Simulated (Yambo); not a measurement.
# Excitons in the absorption of AlAs

AlAs in the cubic space group F4̄3m, with a = 5.661 Å. Yambo solved the Bethe–Salpeter equation on PBE bands, whose empty ones were raised by 0.77 eV, with 3 filled and 4 empty bands. The dashed curve leaves the interaction of electron and hole out. All lines were widened by a Gaussian of 0.40 eV.

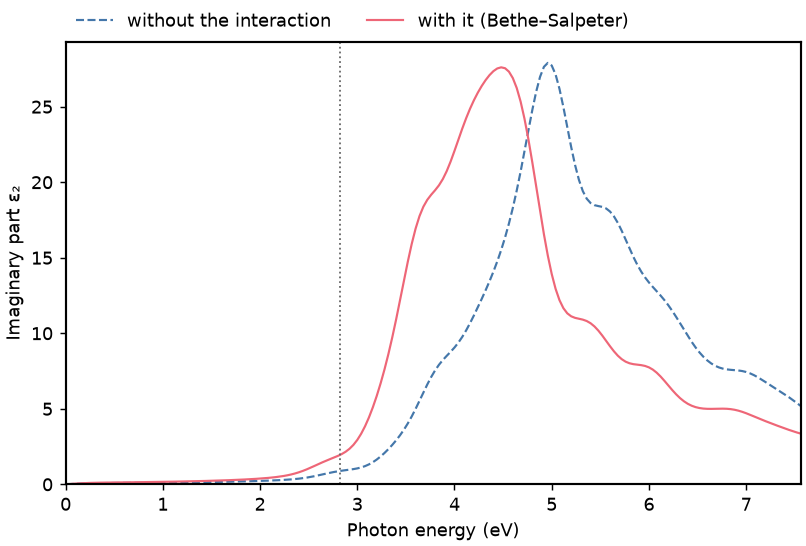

The dotted line marks the smallest vertical gap on the mesh, 2.82 eV. The interaction adds strength to the first part of the spectrum. The tallest peak lies at 4.5 eV with the interaction and at 5.0 eV without.

On a mesh of 12 × 12 × 12 k-points a binding energy isn't settled, but the trend is clear. All energies rest on the gap that was put in, which can be off by over 1 eV. Only the bands nearest the gap take part, so both curves lack strength, most of all at high energy. Spin–orbit coupling isn't included.

Unless a measurement is named, the values are calculated.

Measured cost: 12 min on 4 MPI ranks of Arm Neoverse V1, shared host (Yambo, BSE, from stored screening, PBE, AlAs, 2 atoms, k-mesh 12×12×12, cutoff 100 Ry, 4 empty bands). The earlier runs whose files it reads are not counted.
